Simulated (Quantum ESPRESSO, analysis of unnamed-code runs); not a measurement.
**Vibrations at H_i in SrAl2S4 (Cccm) from displaced atoms (Quantum ESPRESSO)**

Aim: the highest vibrational modes at H_i in SrAl2S4 (Cccm), charge +1, from forces under small displacements. Model: a cell of 56 host atoms with 1 H put in.

Main program and level: Quantum ESPRESSO 7.5; Quantum ESPRESSO plane-wave DFT, PBEsol, GBRV 1.5 PBEsol potentials; relaxation and finite-displacement force constants of a defect supercell.

### Step 1. Starting point

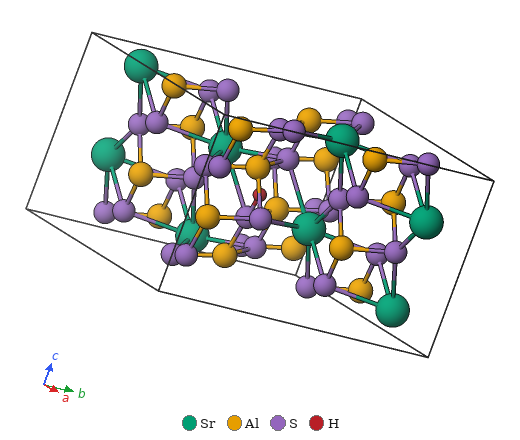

The cell as given, slightly off an axis (strontium teal, aluminium orange, sulfur purple, hydrogen red).

The cell holds 57 atoms: 8 Sr, 16 Al, 32 S and 1 H. Its edges and angles: a = 14.691 Å, b = 11.974 Å, c = 11.935 Å, α = 75.8°, β = 52.2°, γ = 52.0°. It derives from SrAl2S4. Nearest the centre at fractional (0.287, 0.713, 0.715): H57 at 0.01 Å, S26 at 1.31 Å, S30 at 2.00 Å, Sr2 at 2.62 Å, Sr6 at 2.65 Å, Al14 at 2.72 Å, Al10 at 2.77 Å, S54 at 3.26 Å. The cell carries charge +1.

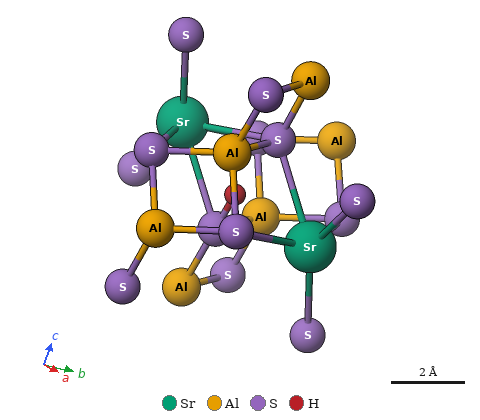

The atoms within 5 Å of the centre.

The host's cell was relaxed beforehand at this level; the supercell's shortest repeat is 11.8 Å, and it is sampled at the zone centre.

### Step 2. Relaxation

Harmonic modes want a structure without forces; the start is slightly displaced and has no symmetry.

The input, pw.in:

```
&CONTROL
  calculation = 'relax'
  prefix = 'pwscf'
  outdir = './tmp'
  pseudo_dir = './pseudo'
  tprnfor = .true.
  disk_io = 'low'
  nstep = 90
  forc_conv_thr = 0.00047
  etot_conv_thr = 0.0001
/
&SYSTEM
  ibrav = 0
  A = 14.69146424
  nat = 57
  ntyp = 4
  ecutwfc = 45
  ecutrho = 360
  nbnd = 168
  occupations = 'smearing'
  smearing = 'fd'
  degauss = 0.00073499
  tot_charge = 1
  nosym = .true.
/
&ELECTRONS
  conv_thr = 6d-08
  electron_maxstep = 100
  mixing_beta = 0.5
/
&IONS
  ion_dynamics = 'bfgs'
/
ATOMIC_SPECIES
Sr    87.6200 sr_pbesol_v1.uspp.F.UPF
Al    26.9815 al_pbesol_v1.uspp.F.UPF
S     32.0600 s_pbesol_v1.4.uspp.F.UPF
H      1.0080 h_pbesol_v1.4.uspp.F.UPF
CELL_PARAMETERS alat
   0.0000000000    0.7055888152    0.7086214956
   0.4026566707    0.0000000000    0.7086214956
   0.4026566707    0.7055888152    0.0000000000
ATOMIC_POSITIONS alat
Sr     0.4026579267    0.3530994271    0.8854969745
Sr     0.6030757109    0.7051245959    0.8847643974
Sr     0.2013897420    0.7069571763    0.8852743262
Sr     0.4020231652    1.0588833520    0.8861412515
Sr     0.4027642987    0.3518443988    0.5314362556
Sr     0.6046949113    0.7042163708    0.5309988956
Sr     0.1993871850    0.7042721958    0.5295857084
Sr     0.4024166424    1.0570891586    0.5317430829
Al     0.4033054968    0.1680842249    0.7060518814
Al     0.6039237831    0.5210199696    0.7087371842
Al     0.2002548482    0.5205817026    0.7076224267
Al     0.4023196301    0.8749470753    0.7077970019
Al     0.4021346830    0.5382166966    0.7080256390
Al     0.6033821752    0.8902209252    0.7086866169
Al     0.1995887691    0.8901858805    0.7100088557
Al     0.4005882514    1.2437799794    0.7087433562
Al     0.2001846104    0.5231119165    0.3550890158
Al     0.4009434125    0.8739399779    0.3548995485
Al     0.4019751409    0.8745611488    1.0628643292
Al     0.6041774834    1.2281270374    1.0622423916
Al     0.2020245231    0.1840462885    0.3544406890
Al     0.4019333269    0.5367222661    0.3541104315
Al     0.4040630926    0.5384830065    1.0615809202
Al     0.6036624584    0.8907686303    1.0608979808
S      0.3084980564    0.2925265526    0.7099049092
S      0.5110031707    0.6450862050    0.7082451793
S      0.1073871682    0.6469758153    0.7081844817
S      0.3086608953    0.9985746917    0.7084981889
S      0.4961409606    0.4118254689    0.7086097322
S      0.6972178265    0.7669479578    0.7092882997
S      0.2949894020    0.7664397579    0.7082744885
S      0.4974166101    1.1185462348    0.7092171296
S      0.0923677140    0.2929798433    0.3525870897
S      0.2929359798    0.6451094190    0.3533919208
S      0.2951815508    0.6477121890    1.0620830532
S      0.4957053410    0.9984244154    1.0634356105
S      0.3087908425    0.4127526774    0.3550279632
S      0.5108301149    0.7647019560    0.3542299036
S      0.5103353166    0.7646807102    1.0631975394
S      0.7107516496    1.1195442288    1.0631290372
S      0.5034120204    0.5285881708    0.9457395164
S      0.7026094727    0.8808308508    0.9462310770
S      0.2998192339    0.8828504072    0.9440778509
S      0.5040934692    1.2339171733    0.9466559679
S      0.1007978690    0.1748280938    0.1183470084
S      0.3034644875    0.5291244245    0.1167919575
S      0.3018292787    0.5281959799    0.8268147801
S      0.5027665452    0.8819337535    0.8248831655
S      0.3013532817    0.1750926451    0.4726658432
S      0.5031635148    0.5301778184    0.4713959785
S      0.0999551810    0.5288580654    0.4708103776
S      0.3020006293    0.8816028712    0.4710761537
S      0.3005849769    0.5283678209    0.5932386639
S      0.5026355086    0.8809097882    0.5918942800
S      0.5047576647    0.8805014587    1.2999584641
S      0.7040038474    1.2329824239    1.3009217260
H      0.5749766346    0.7070821077    0.7078533849
K_POINTS gamma
```

Launch:

```console
$ OMP_NUM_THREADS=1 mpirun -n 8 pw.x -in pw.in > pw.out
```

The program printed:

```text
[shortened: banners, details of potentials and solvers, and blank lines are left out]
     gamma-point specific algorithms are used
     one sub-group per band group will be used
     scalapack distributed-memory algorithm (size of sub-group:  2*  2 procs)
     bravais-lattice index     =            0
     lattice parameter (alat)  =      27.7628  a.u.
     unit-cell volume          =    8616.3385 (a.u.)^3
     number of atoms/cell      =           57
     number of atomic types    =            4
     number of electrons       =       320.00
     number of Kohn-Sham states=          168
     kinetic-energy cutoff     =      45.0000  Ry
     charge density cutoff     =     360.0000  Ry
     scf convergence threshold =      6.0E-08
     mixing beta               =       0.5000
     number of iterations used =            8  plain     mixing
     energy convergence thresh.=      1.0E-04
     force convergence thresh. =      4.7E-04
     Exchange-correlation= SLA  PW   PSX  PSC
                           (   1   4  10   8   0   0   0)
     nstep                     =           90
     crystal axes: (cart. coord. in units of alat)
               a(1) = (   0.000000   0.705589   0.708621 )
               a(2) = (   0.402657   0.000000   0.708621 )
               a(3) = (   0.402657   0.705589   0.000000 )
     PseudoPot. # 1 for Sr read from file:
     sr_pbesol_v1.uspp.F.UPF
     Pseudo is Ultrasoft + core correction, Zval = 10.0
[...]
PseudoPot. # 2 for Al read from file:
     al_pbesol_v1.uspp.F.UPF
     Pseudo is Ultrasoft + core correction, Zval =  3.0
[...]
PseudoPot. # 3 for S  read from file:
     s_pbesol_v1.4.uspp.F.UPF
     Pseudo is Ultrasoft + core correction, Zval =  6.0
[...]
PseudoPot. # 4 for H  read from file:
     h_pbesol_v1.4.uspp.F.UPF
     Pseudo is Ultrasoft, Zval =  1.0
     atomic species   valence    mass     pseudopotential
     Sr               10.00    87.62000     Sr( 1.00)
     Al                3.00    26.98150     Al( 1.00)
     S                 6.00    32.06000     S ( 1.00)
     H                 1.00     1.00800     H ( 1.00)
     No symmetry found
     site n.     atom                  positions (alat units)
         1        Sr     tau(   1) = (   0.4026579   0.3530994   0.8854970  )
         2        Sr     tau(   2) = (   0.6030757   0.7051246   0.8847644  )
         3        Sr     tau(   3) = (   0.2013897   0.7069572   0.8852743  )
         4        Sr     tau(   4) = (   0.4020232   1.0588834   0.8861413  )
[...]
number of k points=     1  Fermi-Dirac smearing, width (Ry)=  0.0007
                       cart. coord. in units 2pi/alat
        k(    1) = (   0.0000000   0.0000000   0.0000000), wk =   2.0000000
     Dense  grid:   496958 G-vectors     FFT dimensions: ( 180, 144, 144)
     Smooth grid:   175691 G-vectors     FFT dimensions: ( 120, 100, 100)
     starting charge     320.7151, renormalised to     320.0000
     Self-consistent Calculation
     iteration #  1     ecut=    45.00 Ry     beta= 0.50
     total energy              =   -1442.33877077 Ry
     estimated scf accuracy    <       2.88712120 Ry
     iteration #  2     ecut=    45.00 Ry     beta= 0.50
     total energy              =   -1442.86640236 Ry
     estimated scf accuracy    <       0.21641952 Ry
     iteration #  3     ecut=    45.00 Ry     beta= 0.50
     total energy              =   -1442.90655269 Ry
     estimated scf accuracy    <       0.05730413 Ry
[...]
[... 547 further cycles ...]
[...]
estimated scf accuracy    <       0.00000018 Ry
     iteration #  4     ecut=    45.00 Ry     beta= 0.50
     total energy              =   -1443.01142038 Ry
     estimated scf accuracy    <       0.00000002 Ry
     iteration #  5     ecut=    45.00 Ry     beta= 0.50
     total energy              =   -1443.01142039 Ry
     estimated scf accuracy    <          2.5E-09 Ry
     iteration #  6     ecut=    45.00 Ry     beta= 0.50
     End of self-consistent calculation
          k = 0.0000 0.0000 0.0000 ( 21953 PWs)   bands (ev):
   -29.1251 -28.9912 -28.9873 -28.9550 -28.9416 -28.9151 -28.9064 -28.8935
   -11.2979 -11.2368 -11.2091 -11.1644 -11.1273 -11.1132 -11.0938 -11.0886
   -11.0839 -11.0737 -11.0665 -11.0604 -11.0494 -11.0427 -11.0422 -11.0321
   -11.0235 -11.0123 -11.0098 -11.0019 -10.9949 -10.9934 -10.9899 -10.9761
[...]
the Fermi energy is     6.5204 ev
!    total energy              =   -1443.01142039 Ry
     estimated scf accuracy    <          1.9E-10 Ry
     smearing contrib. (-TS)   =       0.00000000 Ry
     internal energy E=F+TS    =   -1443.01142039 Ry
     The total energy is F=E-TS. E is the sum of the following terms:
     one-electron contribution =    -165.93244704 Ry
     hartree contribution      =     213.37677752 Ry
     xc contribution           =    -482.73635626 Ry
     ewald contribution        =   -1007.71939461 Ry
     convergence has been achieved in   6 iterations
     Forces acting on atoms (cartesian axes, Ry/au):
     atom    1 type  1   force =     0.00009000   -0.00003953    0.00005249
     atom    2 type  1   force =    -0.00011780   -0.00007051    0.00005680
     atom    3 type  1   force =     0.00022598    0.00012955   -0.00007877
     atom    4 type  1   force =    -0.00004452    0.00001190   -0.00011698
[...]
Total force =     0.001844     Total SCF correction =     0.000023
     Energy error            =      6.9E-06 Ry
     Gradient error          =      5.4E-04 Ry/Bohr
     number of scf cycles    =  74
     number of bfgs steps    =  73
     energy             old  =   -1443.0114135308 Ry
     energy             new  =   -1443.0114203905 Ry
     CASE: energy            _new < energy            _old
     new trust radius        =       0.0065339305 bohr
     new conv_thr            =       0.0000000006 Ry
ATOMIC_POSITIONS (alat)
Sr               0.4029706286        0.3505071483        0.8881150155
Sr               0.6126370762        0.7100721456        0.8940615785
Sr               0.2010189378        0.7064800157        0.8858580198
Sr               0.4044300808        1.0599145911        0.8870640451
[...]
Self-consistent Calculation
     iteration #  1     ecut=    45.00 Ry     beta= 0.50
     total energy              =   -1443.01142580 Ry
     estimated scf accuracy    <       0.00000376 Ry
     iteration #  2     ecut=    45.00 Ry     beta= 0.50
     total energy              =   -1443.01142628 Ry
     estimated scf accuracy    <       0.00000073 Ry
     iteration #  3     ecut=    45.00 Ry     beta= 0.50
     total energy              =   -1443.01142641 Ry
     estimated scf accuracy    <       0.00000016 Ry
     iteration #  4     ecut=    45.00 Ry     beta= 0.50
     total energy              =   -1443.01142644 Ry
     estimated scf accuracy    <       0.00000002 Ry
     iteration #  5     ecut=    45.00 Ry     beta= 0.50
     total energy              =   -1443.01142644 Ry
     estimated scf accuracy    <          1.9E-09 Ry
     iteration #  6     ecut=    45.00 Ry     beta= 0.50
     End of self-consistent calculation
          k = 0.0000 0.0000 0.0000 ( 21953 PWs)   bands (ev):
   -29.1250 -28.9908 -28.9861 -28.9553 -28.9415 -28.9145 -28.9067 -28.8947
   -11.2978 -11.2365 -11.2091 -11.1642 -11.1267 -11.1129 -11.0931 -11.0883
   -11.0836 -11.0730 -11.0663 -11.0603 -11.0491 -11.0432 -11.0425 -11.0319
   -11.0234 -11.0126 -11.0094 -11.0017 -10.9953 -10.9939 -10.9905 -10.9769
[...]
the Fermi energy is     6.5203 ev
!    total energy              =   -1443.01142644 Ry
     estimated scf accuracy    <          1.9E-10 Ry
     smearing contrib. (-TS)   =       0.00000000 Ry
     internal energy E=F+TS    =   -1443.01142644 Ry
     The total energy is F=E-TS. E is the sum of the following terms:
     one-electron contribution =    -165.94067549 Ry
     hartree contribution      =     213.38109467 Ry
     xc contribution           =    -482.73674319 Ry
     ewald contribution        =   -1007.71510243 Ry
     convergence has been achieved in   6 iterations
     Forces acting on atoms (cartesian axes, Ry/au):
     atom    1 type  1   force =     0.00007170   -0.00002080    0.00000172
     atom    2 type  1   force =    -0.00011374   -0.00015445   -0.00007543
     atom    3 type  1   force =     0.00015424    0.00006600   -0.00004774
     atom    4 type  1   force =    -0.00004146    0.00001895   -0.00017273
[...]
Total force =     0.001598     Total SCF correction =     0.000023
     Energy error            =      6.1E-06 Ry
     Gradient error          =      4.2E-04 Ry/Bohr
     bfgs converged in  75 scf cycles and  74 bfgs steps
     (criteria: energy <  1.0E-04 Ry, force <  4.7E-04 Ry/Bohr)
     End of BFGS Geometry Optimization
     Final energy             =   -1443.0114264424 Ry
Begin final coordinates
ATOMIC_POSITIONS (alat)
Sr               0.4029706286        0.3505071483        0.8881150155
Sr               0.6126370762        0.7100721456        0.8940615785
Sr               0.2010189378        0.7064800157        0.8858580198
Sr               0.4044300808        1.0599145911        0.8870640451
[...]
End final coordinates
   JOB DONE.
```

The job ended after 37 min (8 MPI ranks of Arm Neoverse V2, shared host; peak memory 3.5 GiB).

Relaxation path (22 of 75):

| step | energy less that of the first step (eV) |
| --- | --- |
| 0 | 0.0000 |
| 4 | -0.7415 |
| 7 | -0.7763 |
| 11 | -0.7917 |
| 14 | -0.7961 |
| 18 | -0.8004 |
| 21 | -0.8048 |
| 25 | -0.8220 |
| 28 | -0.8500 |
| 32 | -0.9794 |
| 35 | -1.0170 |
| 39 | -1.0913 |
| 42 | -1.1615 |
| 46 | -1.2277 |
| 49 | -1.2500 |
| 53 | -1.2638 |
| 56 | -1.2685 |
| 60 | -1.2715 |
| 63 | -1.2729 |
| 67 | -1.2740 |
| 70 | -1.2745 |
| 74 | -1.2749 |

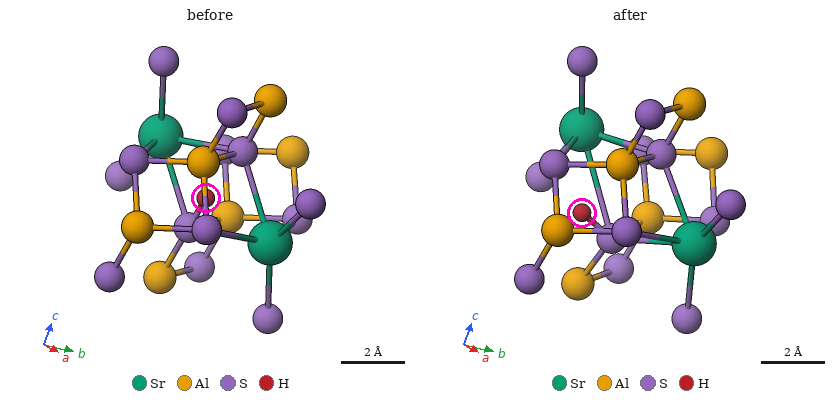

Before and after: the atoms that start within 5 Å of the centre. H57, which moves most, is ringed if it is among them.

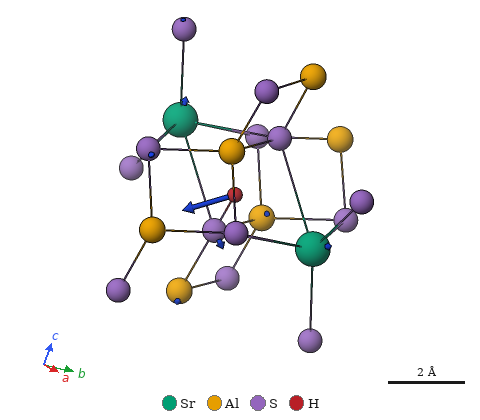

Displacements in the relaxation near the centre, scaled; the longest in the cell stands for 1.43 Å.

The atoms that moved most (Å):

| atom | dx | dy | dz | length |
| --- | --- | --- | --- | --- |
| H57 | -1.244 | -0.049 | -0.699 | 1.428 |
| S26 | -0.110 | -0.058 | 0.306 | 0.330 |
| Sr6 | 0.244 | 0.069 | -0.143 | 0.291 |
| Sr2 | 0.140 | 0.073 | 0.137 | 0.209 |
| Al13 | -0.108 | -0.149 | 0.046 | 0.190 |
| S54 | -0.009 | -0.155 | 0.036 | 0.159 |
| Al10 | 0.081 | -0.094 | -0.027 | 0.127 |
| S47 | -0.064 | -0.067 | 0.011 | 0.094 |

From the first step to the last the energy fell by 1.275 eV, and the largest move was 1.43 Å (H57).

### Step 3. Displaced atoms

Forces at +u and −u give one row of force constants by a central difference; the threshold is tighter, since small differences of forces are read.

4 atoms, the light atom and those nearest to it (Sr6, S26, S54 and H57) are moved by ±0.015 Å along x, y and z, one at a time: 24 runs. The first:

The input, pw.in:

```
&CONTROL
  calculation = 'scf'
  prefix = 'pwscf'
  outdir = './tmp'
  pseudo_dir = './pseudo'
  tprnfor = .true.
  disk_io = 'low'
/
&SYSTEM
  ibrav = 0
  A = 14.69146424
  nat = 57
  ntyp = 4
  ecutwfc = 45
  ecutrho = 360
  nbnd = 168
  occupations = 'smearing'
  smearing = 'fd'
  degauss = 0.00073499
  tot_charge = 1
  nosym = .true.
/
&ELECTRONS
  conv_thr = 1d-09
  electron_maxstep = 100
  mixing_beta = 0.5
  startingpot = 'file'
  startingwfc = 'file'
/
ATOMIC_SPECIES
Sr    87.6200 sr_pbesol_v1.uspp.F.UPF
Al    26.9815 al_pbesol_v1.uspp.F.UPF
S     32.0600 s_pbesol_v1.4.uspp.F.UPF
H      1.0080 h_pbesol_v1.4.uspp.F.UPF
CELL_PARAMETERS alat
   0.0000000000    0.7055888152    0.7086214956
   0.4026566707    0.0000000000    0.7086214956
   0.4026566707    0.7055888152    0.0000000000
ATOMIC_POSITIONS alat
Sr     0.4029706286    0.3505071483    0.8881150156
Sr     0.6126370762    0.7100721456    0.8940615786
[... 3 atom lines left out ...]
Sr     0.6223161033    0.7089331795    0.5212342728
[... 7 atom lines left out ...]
Al     0.6037809697    0.8884362645    0.7094948162
[... 11 atom lines left out ...]
S      0.5035083016    0.6411575291    0.7290593519
[... 3 atom lines left out ...]
S      0.6969335763    0.7632389996    0.7092839775
[... 26 atom lines left out ...]
H      0.4903328954    0.7037407576    0.6602507627
K_POINTS gamma
```

The program printed:

```text
[shortened: banners, details of potentials and solvers, and blank lines are left out]
[banner, memory and clock lines left out]
     gamma-point specific algorithms are used
     one sub-group per band group will be used
     bravais-lattice index     =            0
     lattice parameter (alat)  =      27.7628  a.u.
     unit-cell volume          =    8616.3385 (a.u.)^3
     number of atoms/cell      =           57
     number of atomic types    =            4
     number of electrons       =       320.00
     number of Kohn-Sham states=          168
     kinetic-energy cutoff     =      45.0000  Ry
     charge density cutoff     =     360.0000  Ry
     scf convergence threshold =      1.0E-09
     mixing beta               =       0.5000
     number of iterations used =            8  plain     mixing
     Exchange-correlation= SLA  PW   PSX  PSC
                           (   1   4  10   8   0   0   0)
     crystal axes: (cart. coord. in units of alat)
[...]
The initial density is read from file :
     ./tmp/pwscf.save/charge-density
     Self-consistent Calculation
     iteration #  1     ecut=    45.00 Ry     beta= 0.50
     total energy              =   -1443.00547681 Ry
     estimated scf accuracy    <       0.02543806 Ry
     iteration #  2     ecut=    45.00 Ry     beta= 0.50
[...]
total energy              =   -1443.01140227 Ry
     estimated scf accuracy    <          1.3E-09 Ry
     iteration # 13     ecut=    45.00 Ry     beta= 0.50
[...]
k = 0.0000 0.0000 0.0000 ( 21953 PWs)   bands (ev):
   -29.1232 -28.9911 -28.9859 -28.9552 -28.9414 -28.9144 -28.9070 -28.8945
[...]
the Fermi energy is     6.5200 ev
!    total energy              =   -1443.01140227 Ry
     estimated scf accuracy    <          1.1E-10 Ry
[...]
convergence has been achieved in  13 iterations
     Forces acting on atoms (cartesian axes, Ry/au):
     atom    1 type  1   force =     0.00008568   -0.00002578    0.00000637
[...]
Total force =     0.002669     Total SCF correction =     0.000034
```

Elapsed: 45 s, on 8 MPI ranks; peak memory 3.6 GiB; 6 min of CPU time.

Force on H57 when it is itself moved (eV/Å):

| move | Fx | Fy | Fz |
| --- | --- | --- | --- |
| −x | 0.0264 | -0.0353 | 0.0302 |
| +x | -0.0254 | 0.0174 | -0.0224 |
| −y | -0.0271 | 0.1202 | -0.1375 |
| +y | 0.0256 | -0.1315 | 0.1336 |
| −z | 0.0251 | -0.1383 | 0.1768 |
| +z | -0.0275 | 0.1329 | -0.1779 |

The 24 runs took 15 min together.

### Step 4. The modes

The force constants among the moved atoms are symmetrised, corrected on the diagonal by the sum over all atoms, weighted by the masses and diagonalised.

Frequencies (cm⁻¹): 87, 115, 125, 146, 152, 212, 275, 288, 328, 476, 640, 2340.

The highest, neighbours within 1.3 cm⁻¹ together:

| mode (cm⁻¹) | modes | mostly on | share |
| --- | --- | --- | --- |
| 2340 | 1 | H57 | 0.97 |
| 640 | 1 | H57 | 0.97 |
| 476 | 1 | H57 | 0.96 |
| 328 | 1 | S54 | 1.00 |
| 288 | 1 | S26 | 0.97 |
| 275 | 1 | S54 | 1.00 |
| 212 | 1 | S26 | 0.95 |
| 152 | 1 | S26 | 0.88 |

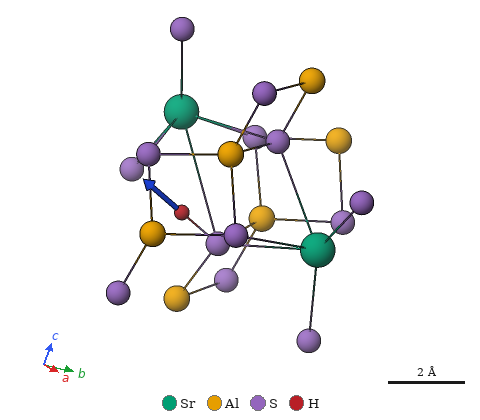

Displacements in the mode at 2340 cm⁻¹; arrows are exaggerated.

With one mass changed (modes that lie mostly on that atom and can be followed):

| atom | new mass (u) | mode (cm⁻¹) | with the new mass (cm⁻¹) | old over new |
| --- | --- | --- | --- | --- |
| H57 | 2.014 | 2340 | 1682 | 1.391 |
| H57 | 2.014 | 640 | 460 | 1.393 |
| H57 | 2.014 | 476 | 349 | 1.365 |

### Step 5. Outcome

| Quantity | Value |
| --- | --- |
| atoms displaced | 4 |
| highest modes | 2340, 640, 476, 328 cm⁻¹ |
| highest mode lies on | H57, share 0.97 |

**Reading.** The highest mode lies at 2340 cm⁻¹, with a share of 0.97 on H57. In the relaxed cell the nearest neighbours of H57 are S26 at 1.38 Å, S54 at 2.64 Å and Sr6 at 2.81 Å. A mass of 2.01 u on H57 moves the 2340 cm⁻¹ mode to 1682 cm⁻¹, a ratio of 1.391 against 1.414 for the atom alone on a fixed wall. The host's spectrum isn't part of this session; modes inside it are discrete here only because the other atoms are held. The runs told in this session's steps took 52 min of wall time together, on 8 MPI ranks. Limits: harmonic modes at zero temperature, one cell at the zone centre, and PBEsol's own bond lengths, which move frequencies by a few per cent; hydrogen in a bridge or a short hydrogen bond is strongly anharmonic, and modes on the outer displaced atoms depend on the cut.

[Logs are printed without paths, hosts, clocks, repeated set-up lines and the standing remarks that a program may print on its own settings, such as how far it seeks lower states.]

[Hosts, paths, dates, database ids (printed as entryN), source tags and the programs' standing remarks are cut or masked in the printed files.]
